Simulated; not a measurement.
# C4H13BO: one molecule under many settings, part 2 of 2

Gaussian basis; the settings change from run to run.

## (8) r2SCAN/pcseg-2

Set apart from the defaults: a point charge of 1.00 e beside it, rVV10 dispersion, high accuracy.

The input, in.yaml:

```yaml
crystal:
  periodic: [false, false, false]
  atoms:
    - {symbol: C, position_ang: [1.251456, 1.208138, -1.380278]}
    - {symbol: O, position_ang: [0.832057, 1.022461, -0.029075]}
    - {symbol: B, position_ang: [-0.336649, -0.249932, 0.352301]}
    - {symbol: C, position_ang: [0.263848, -1.568723, -0.335371]}
    - {symbol: C, position_ang: [-1.693359, 0.315799, -0.275427]}
    - {symbol: C, position_ang: [-0.237542, -0.210462, 1.951538]}
    - {symbol: H, position_ang: [1.903779, 2.080402, -1.440337]}
    - {symbol: H, position_ang: [1.760180, 0.320973, -1.760584]}
    - {symbol: H, position_ang: [0.349892, 1.386660, -1.960775]}
    - {symbol: H, position_ang: [1.593020, 0.845382, 0.534536]}
    - {symbol: H, position_ang: [0.258297, -1.550983, -1.430959]}
    - {symbol: H, position_ang: [-0.359927, -2.422019, -0.045655]}
    - {symbol: H, position_ang: [1.281517, -1.817985, -0.007702]}
    - {symbol: H, position_ang: [-1.966484, 1.303133, 0.111285]}
    - {symbol: H, position_ang: [-1.697436, 0.367584, -1.370389]}
    - {symbol: H, position_ang: [-2.511787, -0.361981, -0.006987]}
    - {symbol: H, position_ang: [-0.525216, 0.756160, 2.378593]}
    - {symbol: H, position_ang: [-0.921964, -0.954789, 2.372603]}
    - {symbol: H, position_ang: [0.756300, -0.469840, 2.342694]}
basis:
  gaussian: {orbitals: pcseg-2, point_charges: [{charge: 1.00, position_ang: [5.566, -0.086, 0.331]}]}
hamiltonian: {xc: {name: r2SCAN}, dispersion: rvv10}
accuracy: high
output: {forces: true}
```

Run with:

```sh
$ dft run in.yaml --threads 4 --pin off --events-out ev --progress --plain --max-ram 11315MiB
```

Output (excerpt; [...] marks lines left out):

```text
Functional definition: r2SCAN+rVV10
  name "r2SCAN+rVV10"
  cite "Furness, Kaplan, Ning, Perdew & Sun, J. Phys. Chem. Lett. 11, 8208 (2020) doi:10.1021/acs.jpclett.0c02405"
  cite "Furness, Kaplan, Ning, Perdew & Sun, J. Phys. Chem. Lett. 11, 9248 (2020) doi:10.1021/acs.jpclett.0c03077"
  cite "Vydrov & Van Voorhis, J. Chem. Phys. 133, 244103 (2010) doi:10.1063/1.3521275"
  cite "Sabatini, Gorni & de Gironcoli, Phys. Rev. B 87, 041108(R) (2013) doi:10.1103/PhysRevB.87.041108"
  cite "Ning et al., Phys. Rev. B 106, 075422 (2022) doi:10.1103/PhysRevB.106.075422"
  parent "r2scan"
[...]
6886 factors; integrals over basis functions are off by at most 2.0e-8 eV
[...]
mean field -7080.10805198 eV, -260.1891718408 hartree, gradient 1.0e-8 eV, S^2 0.000000; 0 other end points of the search recorded, 0 dependent functions left out
[...]
Atom 9 at     1.593020     0.845382     0.534536 Å, force    -0.162753     0.012946     0.083046 eV/Å
Atom 10 at     0.258297    -1.550983    -1.430959 Å, force     0.000521    -0.025818     0.015197 eV/Å
Atom 11 at    -0.359927    -2.422019    -0.045655 Å, force     0.056889     0.033980    -0.007219 eV/Å
Atom 12 at     1.281517    -1.817985    -0.007702 Å, force     0.106844    -0.059620     0.046031 eV/Å
Atom 13 at    -1.966484     1.303133     0.111285 Å, force    -0.004804    -0.039515    -0.010711 eV/Å
Atom 14 at    -1.697436     0.367584    -1.370389 Å, force    -0.029682    -0.010627     0.024773 eV/Å
Atom 15 at    -2.511787    -0.361981    -0.006987 Å, force     0.035466     0.030447    -0.014300 eV/Å
Atom 16 at    -0.525216     0.756160     2.378593 Å, force     0.008474    -0.039784     0.002558 eV/Å
Atom 17 at    -0.921964    -0.954789     2.372603 Å, force     0.047492     0.031576    -0.009274 eV/Å
Atom 18 at     0.756300    -0.469840     2.342694 Å, force     0.062546    -0.028384     0.052610 eV/Å
Dipole moment:     0.317179     0.363630    -0.303963 e Å
```

It took 1.7 min on 4 threads of Arm Neoverse V1, shared host; peak memory 4.8 GiB.

Largest force 0.479 eV/Å, dipole 2.74 D.

## (9) rPW86-PBE/6-31++G**

Options: a grid of angular degree 23.

in.yaml: that of step 8 with these lines changed.

```diff
@@ -23,5 +23,4 @@
 basis:
-  gaussian: {orbitals: pcseg-2, point_charges: [{charge: 1.00, position_ang: [5.566, -0.086, 0.331]}]}
-hamiltonian: {xc: {name: r2SCAN}, dispersion: rvv10}
-accuracy: high
+  gaussian: {orbitals: "6-31++G**", final_grid: {core_spheres: 8, valence_spheres: 7, degree: 23}}
+hamiltonian: {xc: {name: rPW86-PBE}}
 output: {forces: true}
```

Launched as before.

Output (excerpt; [...] marks lines left out):

```text
Functional definition: rPW86-PBE
  name "rPW86-PBE"
  cite "Murray, Lee & Langreth, J. Chem. Theory Comput. 5, 2754 (2009) doi:10.1021/ct900365q"
  cite "Perdew, Burke & Ernzerhof, Phys. Rev. Lett. 77, 3865 (1996) doi:10.1103/PhysRevLett.77.3865"
  parent pbe
[...]
1925 factors; their error is unknown
[...]
mean field -7100.28965602 eV, -260.9308321094 hartree, gradient 4.1e-5 eV, S^2 0.000000; 0 other end points of the search recorded, 0 dependent functions left out
[...]
reference -7100.28986260 eV, -260.9308397014 hartree; 25, 25 occupied and 167, 167 virtual orbitals, 1925 factors
Total energy: -7100.28986260 eV, -260.9308397014 hartree
Atom 0 at     1.251456     1.208138    -1.380278 Å, force     0.262130     0.125882    -0.638613 eV/Å
Atom 1 at     0.832057     1.022461    -0.029075 Å, force    -0.539081     0.275192     0.419231 eV/Å
[...]
Atom 9 at     1.593020     0.845382     0.534536 Å, force     0.540990    -0.106997     0.396184 eV/Å
Atom 10 at     0.258297    -1.550983    -1.430959 Å, force     0.005340    -0.015967    -0.279759 eV/Å
Atom 11 at    -0.359927    -2.422019    -0.045655 Å, force    -0.144344    -0.220029     0.063819 eV/Å
Atom 12 at     1.281517    -1.817985    -0.007702 Å, force     0.265321    -0.076939     0.071034 eV/Å
Atom 13 at    -1.966484     1.303133     0.111285 Å, force    -0.084675     0.254310     0.083812 eV/Å
Atom 14 at    -1.697436     0.367584    -1.370389 Å, force    -0.006154     0.016276    -0.278557 eV/Å
Atom 15 at    -2.511787    -0.361981    -0.006987 Å, force    -0.209067    -0.161616     0.056107 eV/Å
Atom 16 at    -0.525216     0.756160     2.378593 Å, force    -0.072930     0.240139     0.143463 eV/Å
Atom 17 at    -0.921964    -0.954789     2.372603 Å, force    -0.163458    -0.183213     0.116004 eV/Å
Atom 18 at     0.756300    -0.469840     2.342694 Å, force     0.245767    -0.075950     0.107143 eV/Å
Dipole moment:     0.633465     0.352519    -0.292349 e Å
```

Wall time 2.4 s (4 threads of Arm Neoverse V1, shared host); peak memory 0.26 GiB.

Largest force 0.736 eV/Å, dipole 3.75 D.

## (10) SPW92/aug-cc-pVTZ

Set apart from the defaults: atoms shaken by 0.15 Å.

The input, in.yaml:

```yaml
crystal:
  periodic: [false, false, false]
  atoms:
    - {symbol: C, position_ang: [1.220162, 1.139753, -1.329338]}
    - {symbol: O, position_ang: [0.887725, 0.871582, -0.157391]}
    - {symbol: B, position_ang: [-0.017751, -0.161961, 0.516513]}
    - {symbol: C, position_ang: [0.170577, -1.799466, -0.494372]}
    - {symbol: C, position_ang: [-1.681461, 0.459960, -0.387137]}
    - {symbol: C, position_ang: [-0.158666, -0.177474, 2.073295]}
    - {symbol: H, position_ang: [1.943410, 2.181732, -1.338711]}
    - {symbol: H, position_ang: [1.684526, 0.435192, -1.866328]}
    - {symbol: H, position_ang: [0.285521, 1.535276, -1.842067]}
    - {symbol: H, position_ang: [1.748896, 0.587491, 0.433179]}
    - {symbol: H, position_ang: [0.251569, -1.632836, -1.490688]}
    - {symbol: H, position_ang: [-0.346730, -2.477737, -0.099015]}
    - {symbol: H, position_ang: [1.101057, -1.818134, -0.205077]}
    - {symbol: H, position_ang: [-1.904959, 1.446796, -0.044306]}
    - {symbol: H, position_ang: [-1.553539, 0.205981, -1.687730]}
    - {symbol: H, position_ang: [-2.556890, -0.071056, 0.169801]}
    - {symbol: H, position_ang: [-0.700275, 0.912544, 2.438130]}
    - {symbol: H, position_ang: [-0.941764, -0.863270, 2.413485]}
    - {symbol: H, position_ang: [0.769933, -0.499834, 2.452987]}
basis:
  gaussian: {orbitals: aug-cc-pVTZ}
hamiltonian: {xc: {name: SPW92}}
output: {forces: true}
```

Same command.

Output (excerpt; [...] marks lines left out):

```text
Functional definition: SPW92
  name "SPW92"
  cite "Dirac, Proc. Camb. Phil. Soc. 26, 376 (1930) doi:10.1017/S0305004100016108"
  cite "Slater, Phys. Rev. 81, 385 (1951) doi:10.1103/PhysRev.81.385"
  cite "Perdew & Wang, Phys. Rev. B 45, 13244 (1992) doi:10.1103/PhysRevB.45.13244"
[...]
2074 factors; their error is unknown
[...]
mean field -7015.75426452 eV, -257.8242137722 hartree, gradient 1.9e-5 eV, S^2 0.000000; 0 other end points of the search recorded, 0 dependent functions left out
[...]
reference -7015.75435112 eV, -257.8242169547 hartree; 25, 25 occupied and 550, 550 virtual orbitals, 2074 factors
Total energy: -7015.75435112 eV, -257.8242169547 hartree
Atom 0 at     1.220162     1.139753    -1.329338 Å, force     0.306665     8.239620    -6.163785 eV/Å
Atom 1 at     0.887725     0.871582    -0.157391 Å, force     2.170561    -2.915657    11.334081 eV/Å
[...]
Atom 9 at     1.748896     0.587491     0.433179 Å, force    -1.790714     1.234681    -1.464843 eV/Å
Atom 10 at     0.251569    -1.632836    -1.490688 Å, force    -0.722066     0.461179    -3.391965 eV/Å
Atom 11 at    -0.346730    -2.477737    -0.099015 Å, force    -4.547237    -5.699423     2.878919 eV/Å
Atom 12 at     1.101057    -1.818134    -0.205077 Å, force     5.856545    -1.332197     1.772647 eV/Å
Atom 13 at    -1.904959     1.446796    -0.044306 Å, force     0.082166     1.654703    -0.534260 eV/Å
Atom 14 at    -1.553539     0.205981    -1.687730 Å, force    -0.852867     0.956860     3.963397 eV/Å
Atom 15 at    -2.556890    -0.071056     0.169801 Å, force     1.234925    -0.033536    -1.401294 eV/Å
Atom 16 at    -0.700275     0.912544     2.438130 Å, force     2.110166    -2.494680    -0.574812 eV/Å
Atom 17 at    -0.941764    -0.863270     2.413485 Å, force     0.061211    -0.448505    -0.338947 eV/Å
Atom 18 at     0.769933    -0.499834     2.452987 Å, force     1.481642     0.020121     1.659717 eV/Å
Dipole moment:     0.882622     0.424426    -0.024297 e Å
```

Wall time 11 s (4 threads of Arm Neoverse V1, shared host); peak memory 1.5 GiB.

Largest force 11.903 eV/Å, dipole 4.71 D.

## (11) The runs in one table

```
              level  charge  multiplicity               geometry  functions  energy (eV)     time
   PBE0/aug-cc-pVTZ       0             1                relaxed        575    -7078.224     19 s
      PBE0-DH/6-31G       0             1                 shaken         80    -7066.291    1.8 s
    MP2/aug-cc-pVDZ       0             1                 shaken        255    -7056.535     55 s
       RPBE/cc-pVDZ       0             1                 shaken        149    -7080.661    2.3 s
    PBE/aug-pcseg-2       0             1                relaxed        575    -7077.337     15 s
 r2SCANh/def2-mTZVP       1             2                 scaled        158    -7071.109     24 s
     r2SCAN/pcseg-2       0             1  relaxed, point charge        362    -7080.108  1.7 min
rPW86-PBE/6-31++G**       0             1                relaxed        192    -7100.290    2.4 s
  SPW92/aug-cc-pVTZ       0             1                 shaken        575    -7015.754     11 s
```

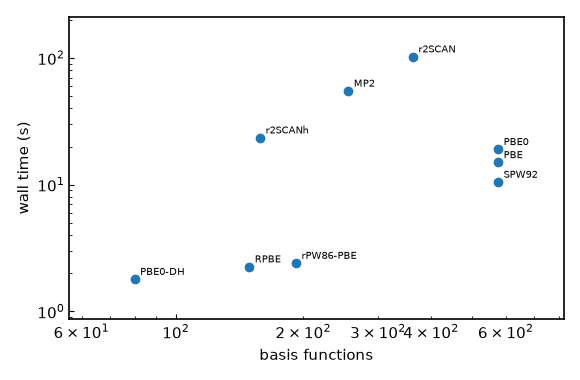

Wall time against the number of basis functions (shared host).

## (12) What came out

This closing draws on all 2 parts.

| quantity | value |
| --- | --- |
| runs | 9 |
| quickest | PBE0-DH/6-31G, 1.8 s |
| slowest | r2SCAN/pcseg-2, 1.7 min |
| spread of total energies, same state and geometry | 23.0 eV |
| dipole, same state and geometry | 3.68 to 3.75 D |

In words: r2SCAN/pcseg-2 took 57 times as long as PBE0-DH/6-31G. The jobs differ in tasks and options as well as level. Total energies at one charge and spin differ by 23 eV between levels, so only differences within one level mean anything. At the PBE0-D4/def2-TZVP geometry and in the same state, the sound runs without point charges leave forces up to 0.74 eV/Å (rPW86-PBE/6-31++G**), against 16.3 eV/Å where the atoms were moved.
